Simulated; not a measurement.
# AsH− (doublet): wave-function methods side by side at distance As1–H2 = 2.489 Å, aug-cc-pVDZ, part 2 of 2

Gaussian basis; aug-cc-pVDZ, core rule «outside noble gas», up to 14 orbitals frozen. Earlier steps stand in the parts before.

## (11) CASSCF and MRCISD+Q, 3 electrons in 3 orbitals

in.yaml

```yaml
crystal:
  periodic: [false, false, false]
  atoms:
    - {symbol: As, position_ang: [0.000000, 0.000000, 0.000000]}
    - {symbol: H, position_ang: [0.000000, 0.000000, 2.489000]}
basis:
  gaussian: {orbitals: aug-cc-pVDZ}
total_charge: -1
magnetization: {spin_polarized: false, initial_magnetization: 1}
correlation: {method: fic_mrcisd_q, electrons: outside_noble_gas, active_space: {window: {electrons: 3, orbitals: 3}}}
```

Started as:

```console
dft run in.yaml --threads 1 --pin off --events-out ev --progress --plain --max-ram 4096MiB --backend cpu
```

Log, cut to the lines that bear on the results:

```text
Functional definition: HF
  name "HF"
  cite "Fock, Z. Phys. 61, 126 (1930) doi:10.1007/BF01340294"
  parent pbe
[...]
509 factors; integrals over basis functions are off by at most 7.9e-4 eV
[...]
mean field -60807.94010373 eV, -2234.6505817100 hartree, gradient 6.6e-7 eV, S^2 0.750000; 8 other end points of the search recorded, 0 dependent functions left out
reference -60807.94010373 eV, -2234.6505817100 hartree; 18, 17 occupied and 27, 28 virtual orbitals, 509 factors
state -60808.97228725 eV, -2234.6885137546 hartree
contracted CI cycle   1: correlation 0.00000000 eV, 0.0000000000 hartree, residual 1.07e1 eV
contracted CI cycle   2: correlation -2.72418573 eV, -0.1001119790 hartree, residual 1.64e0 eV
contracted CI cycle   3: correlation -2.79869735 eV, -0.1028502304 hartree, residual 5.08e-1 eV
contracted CI cycle   4: correlation -2.80619185 eV, -0.1031256485 hartree, residual 1.84e-1 eV
contracted CI cycle   5: correlation -2.80730850 eV, -0.1031666845 hartree, residual 8.29e-2 eV
contracted CI cycle   6: correlation -2.80761639 eV, -0.1031779994 hartree, residual 5.36e-2 eV
contracted CI cycle   7: correlation -2.80772456 eV, -0.1031819744 hartree, residual 2.44e-2 eV
contracted CI cycle   8: correlation -2.80774211 eV, -0.1031826194 hartree, residual 8.53e-3 eV
contracted CI cycle   9: correlation -2.80774408 eV, -0.1031826919 hartree, residual 2.80e-3 eV
contracted CI cycle  10: correlation -2.80774429 eV, -0.1031826994 hartree, residual 9.63e-4 eV
contracted CI cycle  11: correlation -2.80774431 eV, -0.1031827004 hartree, residual 3.13e-4 eV
state -60808.97228725 eV, -2234.6885137546 hartree; corrected -60812.01755268 eV, -2234.8004251949 hartree
Total energy: -60812.01755268 eV, -2234.8004251949 hartree
```

Run time: 4 s. Hardware: 1 thread of AMD EPYC 7R13, shared host; peak memory 0.33 GiB.

From the report: 5 determinants; active occupations 1.80, 1.00, 0.20.

## (12) CASSCF and NEVPT2, 3 electrons in 3 orbitals

in.yaml, as its differences from that of step 11:

```diff
@@ -9,2 +9,2 @@
 magnetization: {spin_polarized: false, initial_magnetization: 1}
-correlation: {method: fic_mrcisd_q, electrons: outside_noble_gas, active_space: {window: {electrons: 3, orbitals: 3}}}
+correlation: {method: sc_nevpt2, electrons: outside_noble_gas, active_space: {window: {electrons: 3, orbitals: 3}}}
```

Same command.

Log, cut to the lines that bear on the results:

```text
Functional definition: HF
  name "HF"
  cite "Fock, Z. Phys. 61, 126 (1930) doi:10.1007/BF01340294"
  parent pbe
[...]
509 factors; integrals over basis functions are off by at most 7.9e-4 eV
[...]
mean field -60807.94010373 eV, -2234.6505817100 hartree, gradient 6.6e-7 eV, S^2 0.750000; 8 other end points of the search recorded, 0 dependent functions left out
reference -60807.94010373 eV, -2234.6505817100 hartree; 18, 17 occupied and 27, 28 virtual orbitals, 509 factors
state -60808.97228725 eV, -2234.6885137546 hartree
state -60808.97228725 eV, -2234.6885137546 hartree; corrected -60811.38514887 eV, -2234.7771847837 hartree
Total energy: -60811.38514887 eV, -2234.7771847837 hartree
```

It took 3.4 s on 1 thread of AMD EPYC 7R13, shared host; peak memory 0.33 GiB.

From the report: 5 determinants; active occupations 1.80, 1.00, 0.20.

## (13) CASSCF and MRCISD+Q, 7 electrons in 5 orbitals

in.yaml, as its differences from that of step 12:

```diff
@@ -9,2 +9,2 @@
 magnetization: {spin_polarized: false, initial_magnetization: 1}
-correlation: {method: sc_nevpt2, electrons: outside_noble_gas, active_space: {window: {electrons: 3, orbitals: 3}}}
+correlation: {method: fic_mrcisd_q, electrons: outside_noble_gas, active_space: {window: {electrons: 7, orbitals: 5}, shells: [{species: As, l: s, shell: 4}, {species: As, l: p, shell: 4}, {species: H, l: s, shell: 1}]}}
```

Launched as before.

Log, cut to the lines that bear on the results:

```text
Functional definition: HF
  name "HF"
  cite "Fock, Z. Phys. 61, 126 (1930) doi:10.1007/BF01340294"
  parent pbe
[...]
773 factors; integrals over basis functions are off by at most 2.1e-7 eV
[...]
mean field -60807.94010739 eV, -2234.6505818444 hartree, gradient 6.7e-7 eV, S^2 0.750000; 8 other end points of the search recorded, 0 dependent functions left out
reference -60807.94010739 eV, -2234.6505818444 hartree; 18, 17 occupied and 27, 28 virtual orbitals, 773 factors
state -60809.00522357 eV, -2234.6897241421 hartree
contracted CI cycle   1: correlation 0.00000000 eV, 0.0000000000 hartree, residual 1.07e1 eV
contracted CI cycle   2: correlation -2.66283361 eV, -0.0978573303 hartree, residual 2.05e0 eV
contracted CI cycle   3: correlation -2.77442166 eV, -0.1019581153 hartree, residual 4.82e-1 eV
contracted CI cycle   4: correlation -2.78122002 eV, -0.1022079505 hartree, residual 1.73e-1 eV
contracted CI cycle   5: correlation -2.78200628 eV, -0.1022368452 hartree, residual 5.30e-2 eV
contracted CI cycle   6: correlation -2.78208023 eV, -0.1022395627 hartree, residual 1.79e-2 eV
contracted CI cycle   7: correlation -2.78208933 eV, -0.1022398970 hartree, residual 5.95e-3 eV
contracted CI cycle   8: correlation -2.78209031 eV, -0.1022399332 hartree, residual 1.86e-3 eV
contracted CI cycle   9: correlation -2.78209040 eV, -0.1022399363 hartree, residual 5.46e-4 eV
state -60809.00522357 eV, -2234.6897241421 hartree; corrected -60812.01767832 eV, -2234.8004298123 hartree
Total energy: -60812.01767832 eV, -2234.8004298123 hartree
Checks for a lower state left out: starts, orbital_swaps
```

It took 2.7 s on 1 thread of AMD EPYC 7R13, shared host; peak memory 0.33 GiB.

From the report: 13 determinants; active occupations 2.00, 2.00, 1.80, 1.00, 0.20.

## (14) CASSCF and NEVPT2, 7 electrons in 5 orbitals

in.yaml

```yaml
crystal:
  periodic: [false, false, false]
  atoms:
    - {symbol: As, position_ang: [0.000000, 0.000000, 0.000000]}
    - {symbol: H, position_ang: [0.000000, 0.000000, 2.489000]}
basis:
  gaussian: {orbitals: aug-cc-pVDZ}
total_charge: -1
magnetization: {spin_polarized: false, initial_magnetization: 1}
correlation: {method: sc_nevpt2, electrons: outside_noble_gas, active_space: {window: {electrons: 7, orbitals: 5}, shells: [{species: As, l: s, shell: 4}, {species: As, l: p, shell: 4}, {species: H, l: s, shell: 1}]}}
```

Same command.

Log, cut to the lines that bear on the results:

```text
Functional definition: HF
  name "HF"
  cite "Fock, Z. Phys. 61, 126 (1930) doi:10.1007/BF01340294"
  parent pbe
[...]
773 factors; integrals over basis functions are off by at most 2.1e-7 eV
[...]
mean field -60807.94010739 eV, -2234.6505818444 hartree, gradient 6.7e-7 eV, S^2 0.750000; 8 other end points of the search recorded, 0 dependent functions left out
reference -60807.94010739 eV, -2234.6505818444 hartree; 18, 17 occupied and 27, 28 virtual orbitals, 773 factors
state -60809.00522357 eV, -2234.6897241421 hartree
state -60809.00522357 eV, -2234.6897241421 hartree; corrected -60811.17397412 eV, -2234.7694242546 hartree
Total energy: -60811.17397412 eV, -2234.7694242546 hartree
Checks for a lower state left out: starts, orbital_swaps
```

Run time: 2.8 s. Hardware: 1 thread of AMD EPYC 7R13, shared host; peak memory 0.33 GiB.

From the report: 13 determinants; active occupations 2.00, 2.00, 1.80, 1.00, 0.20.

## (15) Full CI

in.yaml

```yaml
crystal:
  periodic: [false, false, false]
  atoms:
    - {symbol: As, position_ang: [0.000000, 0.000000, 0.000000]}
    - {symbol: H, position_ang: [0.000000, 0.000000, 2.489000]}
basis:
  gaussian: {orbitals: aug-cc-pVDZ}
total_charge: -1
magnetization: {spin_polarized: false, initial_magnetization: 1}
correlation: {method: fci, electrons: outside_noble_gas}
```

Started as:

```console
dft run in.yaml --threads 2 --pin off --events-out ev --progress --plain --max-ram 24576MiB --backend cuda --devices 0, --max-vram 18GiB
```

Log, cut to the lines that bear on the results:

```text
Functional definition: HF
  name "HF"
  cite "Fock, Z. Phys. 61, 126 (1930) doi:10.1007/BF01340294"
  parent pbe
[...]
773 factors; integrals over basis functions are off by at most 2.1e-7 eV
[...]
mean field -60807.94010739 eV, -2234.6505818444 hartree, gradient 6.7e-7 eV, S^2 0.750000; 8 other end points of the search recorded, 0 dependent functions left out
determinant -60807.94010739 eV, -2234.6505818444 hartree, with singles and doubles -60811.79128431 eV, -2234.7921099858 hartree
determinant -60806.38286289 eV, -2234.5933541646 hartree, with singles and doubles -60810.07615759 eV, -2234.7290802413 hartree
determinant -60804.64586968 eV, -2234.5295208416 hartree, with singles and doubles -60808.25820827 eV, -2234.6622718360 hartree
unrestricted determinant -60808.49751166 eV, -2234.6710660736 hartree, S^2 1.4264
14 core orbitals not correlated: weight in the atoms' cores, before any rotation towards them, 1.000 or more for the frozen orbitals, at most 0.000 for the correlated occupied ones
reference -60807.94010739 eV, -2234.6505818444 hartree; 4, 3 occupied and 27, 28 virtual orbitals, 773 factors
state -60812.03175091 eV, -2234.8009469704 hartree
Total energy: -60812.03175091 eV, -2234.8009469704 hartree
```

Run time: 12 s. Hardware: 1 × H100 (card shared with other runs) with 2 threads of AMD EPYC 7R13, shared host; peak host memory 0.86 GiB.

From the report: 35,359,296 determinants, symmetry B2.

## (16) How many determinants matter

Natural occupations of the FCI state about the gap (report; correlated orbitals 1 to 10): 1.950, 1.914, 1.790, 0.985, 0.196, 0.033, 0.019, 0.018, 0.017, 0.013. The count of effectively unpaired electrons, Σ n²(2 − n)², is 1.31; a single determinant of this spin has 1.

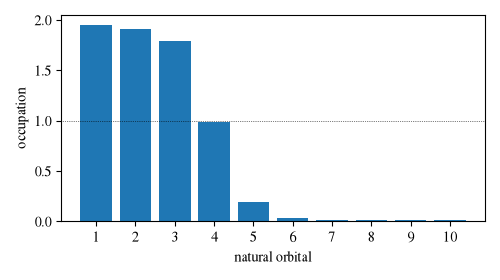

Natural occupations of the FCI state.

## (17) All levels against the top one

The yardstick is full CI for this spin, exact in this basis with these frozen cores. Rows without a time are mean-field rows or come out of runs for another level: lower rungs of the coupled-cluster runs, CASSCF and MRCISD of the multireference runs, or the Hartree-Fock search.

Differences are taken before rounding.

```
          method  energy from the lowest ROHF (kcal/mol)  from FCI (kcal/mol)        time
             ROHF                                   0.00               +94.36            
             UHF                                 -12.85               +81.50            
            RMP2                                 -69.51               +24.85            
            UMP2                                 -68.44               +25.92            
            CISD                                 -82.88               +11.48       2.7 s
           RCCSD                                 -88.85                +5.50            
           UCCSD                                 -88.70                +5.66            
        RCCSD(T)                                 -93.04                +1.32         7 s
        UCCSD(T)                                 -92.40                +1.96        12 s
         BCCD(T)                                 -92.96                +1.40       7.5 s
          RCCSDT                                 -93.95                +0.40            
          UCCSDT                                 -93.98                +0.38            
       RCCSDT(Q)                                 -94.28                +0.08        14 s
       UCCSDT(Q)                                 -94.32                +0.04        20 s
         RCCSDTQ                                 -94.34                +0.02  36 s (GPU)
         UCCSDTQ                                 -94.34                +0.01  26 s (GPU)
     CASSCF pair                                 -23.80               +70.55            
     NEVPT2 pair                                 -79.44               +14.91       3.4 s
     MRCISD pair                                 -88.55                +5.80            
   MRCISD+Q pair                                 -94.03                +0.33         4 s
  CASSCF valence                                 -24.56               +69.79            
  NEVPT2 valence                                 -74.57               +19.78       2.8 s
  MRCISD valence                                 -88.72                +5.64            
MRCISD+Q valence                                 -94.03                +0.32       2.7 s
             FCI                                 -94.36                    0  12 s (GPU)
```

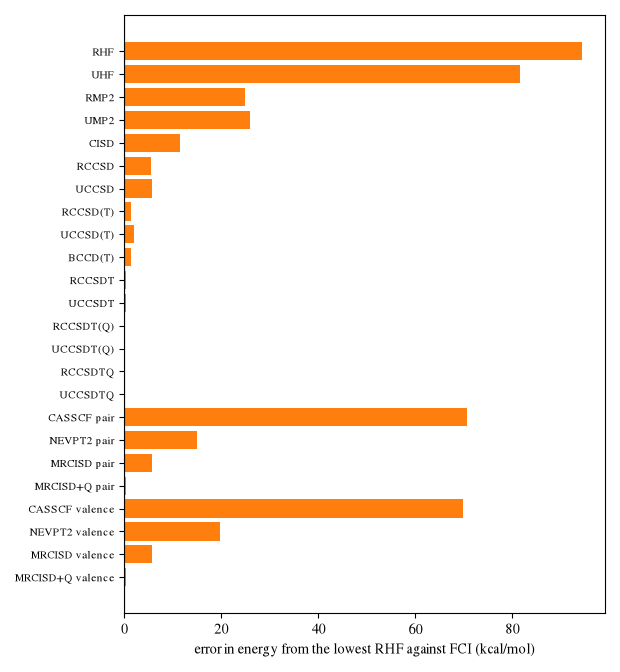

Deviations from FCI, method by method.

Some runs used a GPU and others CPU threads alone; cost is compared among the CPU runs only.

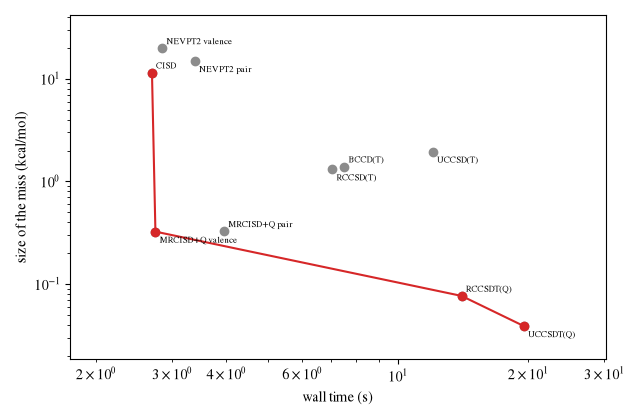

Accuracy for the time spent; red marks the levels that beat every quicker one drawn. Times are from a shared host.

## (18) Summary of results

The summary covers parts 1 to 2.

| quantity | value |
| --- | --- |
| FCI from the ROHF energy | -4.0916 eV |
| RMP2 from FCI | +24.85 kcal/mol |
| UMP2 from FCI | +25.92 kcal/mol |
| RCCSD from FCI | +5.50 kcal/mol |
| RCCSD(T) from FCI | +1.32 kcal/mol |
| UCCSD(T) from FCI | +1.96 kcal/mol |
| RCCSDT(Q) from FCI | +0.08 kcal/mol |
| UCCSDT(Q) from FCI | +0.04 kcal/mol |
| NEVPT2 pair from FCI | +14.91 kcal/mol |
| MRCISD+Q pair from FCI | +0.33 kcal/mol |
| NEVPT2 valence from FCI | +19.78 kcal/mol |
| levels within 1 kcal/mol (43 meV) | RCCSDT, UCCSDT, RCCSDT(Q), UCCSDT(Q), RCCSDTQ, UCCSDTQ, MRCISD+Q pair, MRCISD+Q valence |
| T1 diagnostic | 0.051 |
| effectively unpaired electrons | 1.31 |

What this shows: RCCSD(T) misses by +1.32 kcal/mol, 1.4 % of the correlation energy. CCSD(T) misses by +1.32 kcal/mol on the restricted determinant and by +1.96 kcal/mol on the unrestricted one; the two need not hold the same state or core. The occupations show static correlation (1.31 effectively unpaired electrons where one determinant has 1). Of the multireference levels listed MRCISD+Q valence comes nearest in total energy (+0.32 kcal/mol), which doesn't show that its space is the better one. These misses are within one basis, not against nature; the frozen cores of restricted and unrestricted runs differ, which can shift their rows.

Levels on UHF freeze UHF's core orbitals, full CI those of ROHF, so the U rows can settle a little off it for that reason alone.

With open shells the CI space here admits some higher excitations, so it is larger than plain CISD.

UCCSDT(Q) reaches 0.04 kcal/mol from the reference in 20 s; the quickest level in the cost chart, CISD, takes 2.7 s and misses by 11.48 kcal/mol.
